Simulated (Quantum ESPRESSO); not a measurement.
# LiTiO2 (R-3m): the O K absorption edge, part 2 of 3

What does one-electron theory with a core hole give for the O K edge of LiTiO2 (R-3m)?

Quantum ESPRESSO 7.5; X-ray absorption near-edge structure, plane-wave PAW LDA+U, one-electron final states by a Lanczos continued fraction.

So far. Step 2 (Ground state of the crystal): The mesh shows no gap, so the system is treated as a metal and the core electron is put at the Fermi level (neutral cell). Step 3 (Spectrum without a core hole, O atom 2): Main maxima below 24 eV (height): 0.9 eV (1.02), 3.2 eV (1.95), 9.6 eV (2.06), 12.2 eV (1.93), 16.3 eV (0.65) and 17.9 eV (0.59).

**6. The atom with a core hole**

Level of this step: all-electron atom with a core hole and its PAW potential, LDA, scalar-relativistic (Quantum ESPRESSO).

The final state has one core electron fewer, so a PAW data set is made for an atom with that hole.

O.lda-n-kjpaw-1sch.ld1.in

```
&input
   title='O', zed=8., rel=1, iswitch=3, dft='PZ',
   config='1s1 2s2 2p5'
/
&inputp
   file_pseudopw='O.lda-n-kjpaw-1sch.UPF', author='',
   lpaw=.true.,
   pseudotype=3,
   lloc=-1,
   rcloc=1.1,
   which_augfun='PSQ',
   rmatch_augfun_nc=.true.,
   nlcc=.true.,
   new_core_ps=.true.,
   rcore=0.7,
   tm=.true.,
   zval=7,
   lgipaw_reconstruction=.true., use_paw_as_gipaw=.true.
/
4
2S  1  0  2.00  0.00  1.00  1.30  0.0
2S  1  0  0.00  1.00  1.00  1.30  0.0
2P  2  1  5.00  0.00  0.90  1.35  0.0
2P  2  1  0.00  0.05  0.90  1.35  0.0
```

Started as:

```
$ ld1.x < O.lda-n-kjpaw-1sch.ld1.in > O.lda-n-kjpaw-1sch.ld1.out
```

Log:

```text
     [... banner and references ...]
PAW data will be used for GIPAW calculation
     --------------------------- All-electron run ----------------------------

     O
     scalar relativistic calculation

     atomic number is  8.00
     dft =PZ   lsd =0 sic =0 latt =0  beta=0.20 tr2=1.0E-14
     Exchange-correlation= PZ
                           (   1   1   0   0   0   0   0)
     mesh =1095 r(mesh) =  99.04343 a.u. xmin = -7.00 dx = 0.01250
     1 Ry =  13.60569312 eV, c = 137.03599908

     n l     nl                  e(Ry)          e(Ha)          e(eV)
     1 0     1S 1( 1.00)       -41.9355       -20.9678      -570.5619
     2 0     2S 1( 2.00)        -1.9275        -0.9637       -26.2246
     2 1     2P 1( 5.00)        -0.8665        -0.4332       -11.7888

     final scf error:  4.0E-15 reached in  24 iterations

     Etot =    -110.050736 Ry,     -55.025368 Ha,   -1497.316544 eV

     Ekin =     109.503055 Ry,      54.751527 Ha,    1489.864957 eV
     Encl =    -270.735536 Ry,    -135.367768 Ha,   -3683.544616 eV
     Eh   =      63.959833 Ry,      31.979916 Ha,     870.217855 eV
     Exc  =     -12.778088 Ry,      -6.389044 Ha,    -173.854739 eV

     normalization and overlap integrals

     s(1S/1S) =  1.000000  <r> =   0.1934  <r2> =    0.0503  r(max) =   0.1266
     s(1S/2S) = -0.000240
     s(2S/2S) =  1.000000  <r> =   1.0741  <r2> =    1.4086  r(max) =   0.8151
     s(2P/2P) =  1.000000  <r> =   1.0981  <r2> =    1.6070  r(max) =   0.7104

     ------------------------ End of All-electron run ------------------------

     --------------------- Generating PAW atomic setup --------------------

      Generating local potential from pseudized AE potential:
      Matching radius rcloc =   1.1000

[...]
(   1   1   0   0   0   0   0)
     mesh =1095 r(mesh) =  99.04343 a.u. xmin = -7.00 dx = 0.01250
     1 Ry =  13.60569312 eV, c = 137.03599908

     n l     nl                  e(Ry)          e(Ha)          e(eV)
[...]
final scf error:  4.0E-15 reached in  24 iterations

     Etot =    -110.050736 Ry,     -55.025368 Ha,   -1497.316544 eV

     Ekin =     109.503055 Ry,      54.751527 Ha,    1489.864957 eV
     Encl =    -270.735536 Ry,    -135.367768 Ha,   -3683.544616 eV
     Eh   =      63.959833 Ry,      31.979916 Ha,     870.217855 eV
     Exc  =     -12.778088 Ry,      -6.389044 Ha,    -173.854739 eV

     normalization and overlap integrals

     s(1S/1S) =  1.000000  <r> =   0.1934  <r2> =    0.0503  r(max) =   0.1266
     s(1S/2S) = -0.000240
     s(2S/2S) =  1.000000  <r> =   1.0741  <r2> =    1.4086  r(max) =   0.8151
     s(2P/2P) =  1.000000  <r> =   1.0981  <r2> =    1.6070  r(max) =   0.7104

     ------------------------ End of All-electron run ------------------------

     ---------------------- Testing the pseudopotential ----------------------

     O
     scalar relativistic calculation

     atomic number is  8.00   valence charge is  7.00
     dft = SLA  PZ   NOGX NOGC   lsd =0 sic =0 latt =0  beta=0.20 tr2=1.0E-14
     mesh =1095 r(mesh) =  99.04343 xmin = -7.00 dx = 0.01250

     n l     nl             e AE (Ry)        e PS (Ry)    De AE-PS (Ry)
     1 0     2S   1( 2.00)       -1.92747       -1.92748        0.00000
     2 1     2P   1( 5.00)       -0.86646       -0.86647        0.00001

     eps = 5.7E-18  iter =  4

     Etot =    -110.050736 Ry,     -55.025368 Ha,   -1497.316544 eV
     Etotps =   -50.907907 Ry,     -25.453954 Ha,    -692.637362 eV

     Ekin =      48.297585 Ry,      24.148792 Ha,     657.122117 eV
     Encl =    -128.150435 Ry,     -64.075217 Ha,   -1743.575486 eV
     Ehrt =      41.723026 Ry,      20.861513 Ha,     567.670689 eV
     Ecxc =     -12.778083 Ry,      -6.389042 Ha,    -173.854681 eV
     (Ecc =      -0.066544 Ry,      -0.033272 Ha,      -0.905381 eV)

     ---------------------- End of pseudopotential test ----------------------
```

Wall time 0.67 s (1 MPI rank of Arm Neoverse V2, shared host); peak memory 0.12 GiB.

Removing the core electron and adding it to the valence shell costs the free atom 530.6 eV.

**7. Supercell with XCH, O atom 2**

The holes are 5.8 Å apart. The excited electron is kept in the cell, where it fills the lowest empty states and screens the hole.

scf.in

```
&control
   calculation='scf', prefix='x', pseudo_dir='../pp', outdir='tmp', tprnfor=.true.
/
&system
   ibrav=0, nat=16, ntyp=4, nbnd=68
   ecutwfc=52, ecutrho=560
   occupations='smearing', smearing='mv', degauss=0.015
/
&electrons
   conv_thr=1.6e-07, electron_maxstep=120
   mixing_beta=0.3, mixing_mode='local-TF'
/
ATOMIC_SPECIES
Ti 1.0 Ti.lda-spn-kjpaw.UPF
O0 1.0 O.lda-n-kjpaw-1sch.UPF
O 1.0 O.lda-n-kjpaw.UPF
Li 1.0 Li.lda-sl-kjpaw.UPF
CELL_PARAMETERS angstrom
  -2.91643198 5.05140837 0.00000000
  2.91643198 5.05140837 0.00000000
  0.00000000 -3.36760558 -5.01178884
ATOMIC_POSITIONS crystal
Ti   0.00000000 0.00000000 0.00000000
Ti   0.50000000 0.00000000 0.00000000
Ti   0.00000000 0.50000000 0.00000000
Ti   0.50000000 0.50000000 0.00000000
O0   0.25401000 0.25401000 0.76203000
O    0.75401000 0.25401000 0.76203000
O    0.25401000 0.75401000 0.76203000
O    0.75401000 0.75401000 0.76203000
O    0.74599000 0.74599000 0.23797000
O    0.24599000 0.74599000 0.23797000
O    0.74599000 0.24599000 0.23797000
O    0.24599000 0.24599000 0.23797000
Li   0.50000000 0.50000000 0.50000000
Li   0.00000000 0.50000000 0.50000000
Li   0.50000000 0.00000000 0.50000000
Li   0.00000000 0.00000000 0.50000000
K_POINTS automatic
5 5 5 0 0 0
HUBBARD (ortho-atomic)
U Ti-3d 3
```

Started as:

```
$ OMP_NUM_THREADS=1 mpirun --oversubscribe --bind-to none -np 4 pw.x -nk 4 -in scf.in > scf.out
```

Log:

```text
     [... banner and references ...]
[banner, memory and clock lines left out]
using ibrav=0 with symmetry is DISCOURAGED, use correct ibrav instead

     G-vector sticks info

     bravais-lattice index     =            0
     lattice parameter (alat)  =      11.0225  a.u.
     unit-cell volume          =     996.5147 (a.u.)^3
     number of atoms/cell      =           16
     number of atomic types    =            4
     number of electrons       =       109.00
     number of Kohn-Sham states=           68
     kinetic-energy cutoff     =      52.0000  Ry
     charge density cutoff     =     560.0000  Ry
     scf convergence threshold =      1.6E-07
     mixing beta               =       0.3000
     number of iterations used =            8  local-TF  mixing
     Exchange-correlation= SLA  PZ   NOGX NOGC
                           (   1   1   0   0   0   0   0)
     Hubbard projectors: ortho-atomic
     Hubbard parameters of DFT+U (Dudarev formulation) in eV:
     U(Ti-3d) =  3.0000

     Internal variables: lda_plus_u =T, lda_plus_u_kind = 0

     Internal variables: orbital_resolved =F, hub_pot_fix =F, apply_U = F

     celldm(1)=  11.022515  celldm(2)=   0.000000  celldm(3)=   0.000000
     celldm(4)=   0.000000  celldm(5)=   0.000000  celldm(6)=   0.000000

     crystal axes: (cart. coord. in units of alat)
               a(1) = (  -0.500000   0.866025   0.000000 )
               a(2) = (   0.500000   0.866025   0.000000 )
               a(3) = (   0.000000  -0.577350  -0.859233 )

     reciprocal axes: (cart. coord. in units 2 pi/alat)
               b(1) = ( -1.000000  0.577350 -0.387943 )
[...]
0.041  0.000  0.038  0.243  0.000
      -0.000  0.075 -0.000  0.000  0.303

     Number of occupied Hubbard levels =   10.3243

          k = 0.0000 0.0000-0.0000 (  6297 PWs)   bands (ev):

   -46.6266 -46.3149 -46.2471 -46.2471 -33.9005 -33.8778 -33.8778 -33.4934
   -23.5006 -23.5006 -23.3530 -23.1737 -22.9740 -22.9381 -22.9381 -22.8541
   -22.8541 -22.7833 -22.6811 -22.6811 -12.6427  -8.6153  -7.7689  -7.7689
[...]
6.9855   7.4112   7.7932   7.7932  10.6367  10.7346  10.7346  12.0467
    12.0467  12.3329  13.5703  13.5955  13.5955  13.7820  13.7822  13.8270
    14.3740  14.7380  14.7388  15.2414

     [... bands of 18 further k-points ...]

     the Fermi energy is    11.7933 ev

!    total energy              =   -1116.72834788 Ry
     total all-electron energy =     -8034.083508 Ry
     estimated scf accuracy    <       0.00000004 Ry
     smearing contrib. (-TS)   =      -0.00290791 Ry
     internal energy E=F+TS    =   -1116.72543997 Ry

     The total energy is F=E-TS. E is the sum of the following terms:
     one-electron contribution =    -305.83545520 Ry
     hartree contribution      =     206.13592573 Ry
     xc contribution           =    -148.63240447 Ry
     ewald contribution        =    -557.23341976 Ry
     Hubbard energy            =       0.82862563 Ry
     one-center paw contrib.   =    -311.98871190 Ry

     convergence has been achieved in  22 iterations

     Forces acting on atoms (cartesian axes, Ry/au):

     atom    1 type  1   force =     0.00000000    0.00000000   -0.00139055
     atom    2 type  1   force =    -0.04848595   -0.02799337   -0.04641757
     atom    3 type  1   force =     0.04848595   -0.02799337   -0.04641757
[...]
atom   15 type  4   force =    -0.01939998    0.01120058    0.01667300
     atom   16 type  4   force =    -0.00000000   -0.02240116    0.01667300

     Total force =     0.158292     Total SCF correction =     0.000532

     XML data file, charge density, pseudopotentials, collected wavefunctions
```

Wall time 6.6 min (4 MPI ranks); peak memory 0.43 GiB; 26 min of CPU time.

Energy with the hole: -109309.275 eV, cores included.

**8. Spectrum with XCH, O atom 2**

The Lanczos recursion gives the spectrum without computing empty bands; each polarisation needs a run of its own on the full k mesh. xe0 is set between filled and empty states, and states below it are cut, here at the Fermi level, which holds the excited electron. The file of filecore holds the core orbital, taken from the hole-free data set.

xspectra.in

```
&input_xspectra
   calculation='xanes_dipole', edge='K'
   prefix='x', outdir='tmp', xiabs=2, xe0=11.7933
   xonly_plot=.false., x_save_file='xanes.sav'
   xniter=3000, xcheck_conv=20, xerror=0.005
   xcoordcrys=.false., xepsilon(1)=1, xepsilon(2)=0, xepsilon(3)=0
/
&plot
   xnepoint=413, xemin=-10, xemax=45, terminator=.true., cut_occ_states=.true.
   xgamma=0.4
/
&pseudos
   filecore='../O.wfc'
/
&cut_occ
   cut_desmooth=0.1, cut_stepl=0.05, cut_stepu=0.05, cut_ierror=1e-5
/
6 6 6 0 0 0
```

xspectra_1.in, as its differences from xspectra.in of step 8:

```diff
@@ -5,3 +5,3 @@
    xniter=3000, xcheck_conv=20, xerror=0.005
-   xcoordcrys=.false., xepsilon(1)=1, xepsilon(2)=0, xepsilon(3)=0
+   xcoordcrys=.false., xepsilon(1)=0, xepsilon(2)=0, xepsilon(3)=1
 /
```

Started as:

```
$ OMP_NUM_THREADS=1 mpirun --oversubscribe --bind-to none -np 4 xspectra.x -nk 4 -in xspectra.in > xspectra.out
```

Log:

```text
     [... banner and references ...]
Reading input_file

     calculation: xanes_dipole

     xepsilon  [cartesian coordinates]:   1.000000   0.000000   0.000000

     xonly_plot: FALSE
        => complete calculation: Lanczos + spectrum plot

     filecore (core-wavefunction file): ../O.wfc

     main plot parameters:
        cut_occ_states: TRUE
        gamma_mode:  constant
        -> using xgamma [eV]:  0.40
        xemin [eV]: -10.00
        xemax [eV]:  45.00
        xnepoint:  413
        xe0 [eV]:  11.793300 (energy zero read in input file)

     WARNING: variable ef_r is obsolete

                      Reading SCF save directory: x.save

     tmp/x.save/

     Exchange-correlation= PZ
                           (   1   1   0   0   0   0   0)

     G-vector sticks info

                           Getting the Fermi energy

     From SCF save directory:
        ehomo [eV]:   12.1376 (highest occupied level)
        elumo [eV]:   12.1725 (lowest occupied level)
        ef    [eV]:   12.1376

     -> ef (in eV) will be written in x_save_file

                           Energy zero of the spectrum

     -> ef will NOT be used as energy zero of the spectrum
       (because xe0 read in input file)

     G-vector sticks info

     bravais-lattice index     =            0
     lattice parameter (alat)  =      11.0225  a.u.
     unit-cell volume          =     996.5147 (a.u.)^3
     number of atoms/cell      =           16
     number of atomic types    =            4
     number of electrons       =       109.00
     number of Kohn-Sham states=           68
     kinetic-energy cutoff     =      52.0000  Ry
     charge density cutoff     =     560.0000  Ry
     Exchange-correlation= PZ
                           (   1   1   0   0   0   0   0)
     Hubbard projectors: ortho-atomic
     Hubbard parameters of DFT+U (Dudarev formulation) in eV:
     U(Ti-3d) =  3.0000

     Internal variables: lda_plus_u =T, lda_plus_u_kind = 0

     Internal variables: orbital_resolved =F, hub_pot_fix =F, apply_U = F

     celldm(1)=  11.022515  celldm(2)=   0.000000  celldm(3)=   0.000000
     celldm(4)=   0.000000  celldm(5)=   0.000000  celldm(6)=   0.000000

     crystal axes: (cart. coord. in units of alat)
               a(1) = (  -0.500000   0.866025   0.000000 )
               a(2) = (   0.500000   0.866025   0.000000 )
               a(3) = (   0.000000  -0.577350  -0.859233 )

     reciprocal axes: (cart. coord. in units 2 pi/alat)
               b(1) = ( -1.000000  0.577350 -0.387943 )
               b(2) = (  1.000000  0.577350 -0.387943 )
               b(3) = (  0.000000  0.000000 -1.163829 )

     PseudoPot. #1 for Ti:     Pseudo is Projector augmented-wave + core cor, Zval = 12.0

     ../pp/O.lda-n-kjpaw-1sch.UPF
     Pseudo is Projector augmented-wave + core cor, Zval =  7.0
     Shape of augmentation charge: PSQ
     Using radial grid of 1095 points,  4 beta functions with:
                l(1) =   0
                l(2) =   0
                l(3) =   1
                l(4) =   1
     Q(r) pseudized with 0 coefficients

     ../pp/O.lda-n-kjpaw.UPF
     Pseudo is Projector augmented-wave + core cor, Zval =  6.0
     Shape of augmentation charge: PSQ
     Using radial grid of 1095 points,  4 beta functions with:
                l(1) =   0
                l(2) =   0
                l(3) =   1
                l(4) =   1
     Q(r) pseudized with 0 coefficients

     PseudoPot. #4 for Li:     Pseudo is Projector augmented-wave, Zval =  3.0

     atomic species   valence    mass     pseudopotential
     Ti               12.00     1.00000     Ti( 1.00)
     O0                7.00     1.00000     O ( 1.00)
     O                 6.00     1.00000     O ( 1.00)
     Li                3.00     1.00000     Li( 1.00)

      6 Sym. Ops. (no inversion) found

   Cartesian axes

     site n.     atom                  positions (alat units)
         1        Ti     tau(   1) = (   0.0000000   0.0000000   0.0000000  )
         2        Ti     tau(   2) = (  -0.2500000   0.4330127   0.0000000  )
[...]
eigenvectors (columns):
[...]
occupation matrix ns (before diag.):
[...]
------------------------ ATOM    4 ------------------------
     Tr[ns(  4)] =   2.60496
     eigenvalues:
[...]
eigenvectors (columns):
[...]
occupation matrix ns (before diag.):
[...]
0.022 -0.000  0.220  0.038 -0.000
       0.041  0.000  0.038  0.243  0.000
      -0.000  0.075 -0.000  0.000  0.303

     Number of occupied Hubbard levels =   10.3243

     Atomic wfc used for Hubbard projectors are orthogonalized

     Starting wfcs are   92 atomic wfcs
     Checking if some PAW data can be deallocated...

               Reading core wavefunction file for the absorbing atom

     ../O.wfc successfully read

                              Attributing the PAW radii
                     for the absorbing atom [units: Bohr radius]

        PAW proj 1: r_paw(l= 0)= 1.95  (1.5*r_cut)
        PAW proj 2: r_paw(l= 0)= 1.95  (1.5*r_cut)
        PAW proj 3: r_paw(l= 1)= 2.03  (1.5*r_cut)
        PAW proj 4: r_paw(l= 1)= 2.03  (1.5*r_cut)

        NB: The calculation will not necessary use all these r_paw values.
            - For a edge in the electric-dipole approximation,
              only the r_paw(l=1) values are used.
            - For a K edge in the electric-quadrupole approximation,
              only the r_paw(l=2) values are used.

            - For a L2 or L3 edge in the electric-quadrupole approximation,

              all projectors (s, p and d) are used.

     init_gipaw_1: projectors nearly linearly dependent:
     ntyp =  1, l/n1/n2 =  2 2 1  0.99072326

                          Starting XANES calculation
                     in the electric dipole approximation

     Method of calculation based on the Lanczos recursion algorithm
        - STEP 1: Construction of a kpoint-dependent Lanczos basis,
          in which the Hamiltonian is tridiagonal (each 'iter'
          corresponds to the calculation of one more Lanczos vector)
        - STEP 2: Calculation of the cross-section as a continued fraction
          averaged over the k-points.

     ... Begin STEP 1 ...

        Radial transition matrix element(s) used in the calculation of the
        initial vector of the Lanczos basis (|tilde{phi}_abs> normalized)
        | For PAW proj. (l=1) #1: radial matrix element =   0.161351071
        | For PAW proj. (l=1) #2: radial matrix element =   0.207521030

NB: the    54 k-point are not all listed below because npool=  4
        |-------------------------------------------------------------
        ! k-point #     1:  ( 0.0000,  0.0000, -0.0000),  0.0093,   1
        |-------------------------------------------------------------
 okvan= T
        |   Norm of the initial Lanczos vector: 0.11120430E+00
        |   Estimated error at iter     20:   1.00547907
        |   Estimated error at iter     40:   0.41762223
        |   Estimated error at iter     60:   0.22342011
        |   Estimated error at iter     80:   0.18720005
        |   Estimated error at iter    100:   0.13400479
[...]
!   => CONVERGED at iter    360 with error=  0.00077948
        |-------------------------------------------------------------
        ! k-point #     2:  ( 0.0000,  0.0000, -0.1940),  0.0093,   1
        |-------------------------------------------------------------
 okvan= T
        |   Norm of the initial Lanczos vector: 0.11120684E+00
[...]
!   => CONVERGED at iter    220 with error=  0.00481224
        |-------------------------------------------------------------
     [... 51 further k-points ...]
        ! k-point #    54:  ( 0.1667,  0.2887, -1.1638),  0.0093,   1
        |-------------------------------------------------------------
 okvan= T
        |   Norm of the initial Lanczos vector: 0.11120652E+00
[...]
|   Estimated error at iter    440:   0.00553485
        |   Estimated error at iter    460:   0.00656297
        |   Estimated error at iter    480:   0.00584059
        !   => CONVERGED at iter    500 with error=  0.00418632

     Results of STEP 1 successfully written in x_save_file
     x_save_file name:
     ->  xanes.sav
     x_save_file version:  2

     ... End STEP 1 ...

     ... Begin STEP 2 ...

     The spectrum is calculated using the following parameters:
        xe0 [eV]:   11.7933
        the occupied states are elimintate from the spectrum
        xemin [eV]: -10.00
        xemax [eV]:  45.00
        xnepoint:  413
        constant broadening parameter [eV]:    0.400
        Core level energy [eV]:  -543.1
         (from electron binding energy of neutral atoms in X-ray data booklet)

     Cross-section successfully written in xanes.dat

     ... End STEP 2 ...

                                END JOB XSpectra
```

Wall time 7.4 min (4 MPI ranks); peak memory 0.31 GiB; 29 min of CPU time.

The O K spectrum, O atom 2, excited-electron core hole (neutral cell) (energy from the energy zero of the input (xe0, at the border of filled and empty states); intensity scaled to a mean of 1 over the first 20 eV; the points at xe0, where the cut of filled states can leave a spike, are interpolated; polarised curves are means over the symmetry-equivalent atoms):

```tsv
E (eV)	isotropic	ε ⊥ c	ε ∥ c
-2.0	0.07	0.06	0.07
-0.5	0.23	0.20	0.29
1.0	0.91	0.92	0.90
2.5	0.99	1.07	0.84
4.0	0.79	0.76	0.85
5.5	1.36	1.13	1.82
7.0	1.74	1.68	1.84
8.5	2.23	2.34	2.00
10.0	1.06	1.10	0.97
11.5	1.36	1.33	1.40
13.0	0.80	0.80	0.78
14.5	0.40	0.41	0.37
16.0	0.57	0.63	0.45
17.5	0.57	0.69	0.33
19.0	0.38	0.37	0.38
20.5	0.30	0.29	0.31
22.0	0.53	0.55	0.47
23.5	0.62	0.58	0.71
25.0	0.60	0.47	0.86
26.5	1.05	0.73	1.69
28.0	1.30	1.25	1.42
29.5	1.11	1.25	0.85
31.0	1.36	1.69	0.71
```

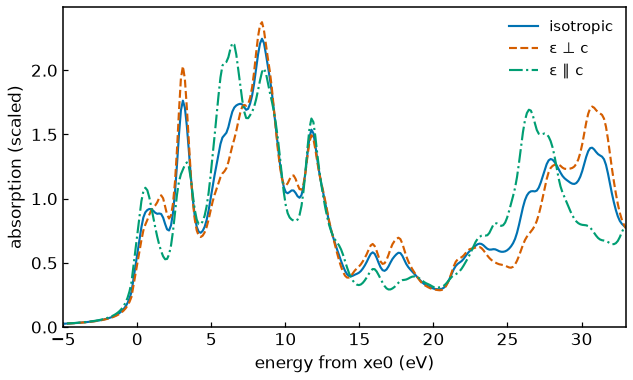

The O K edge, O atom 2, excited-electron core hole (neutral cell): main maxima at 3.1, 7.0 and 8.4 eV.

Main maxima below 24 eV (height): 0.8 eV (0.92), 3.1 eV (1.76), 7.0 eV (1.74), 8.4 eV (2.24), 11.8 eV (1.54) and 23.1 eV (0.65). 

The total-energy difference is 534.90 eV. One term is added: -8.83 eV, since the hole is spin-paired here and a spin-polarised one costs that much less in the free atom (computed apart). The photon energy is then 526.07 eV. The functional leaves an error in such absolute values: in the free atom LDA prices this hole 4.1 eV below PBE (computed apart), and PBE is itself good to a few eV.

(Continued in part 3 of 3.)

[Banner, clock and machine lines of the logs are left out without a mark of their own.]

[Logs are printed without paths, hosts, clocks, repeated set-up lines and the standing remarks that a program may print on its own settings, such as how far it seeks lower states.]

[Hosts, paths, dates, database ids (printed as entryN), source tags and the programs' standing remarks are cut or masked in the printed files.]

[Lists of maxima count a maximum above −3 eV only where it reaches 4 % of the highest in the window and stands out from its surroundings by 2 % of it (1.5 % where it reaches 55 %); shoulders and weaker maxima are passed over, and of the rest the first, up to two pre-edge ones and the few strongest are named.]
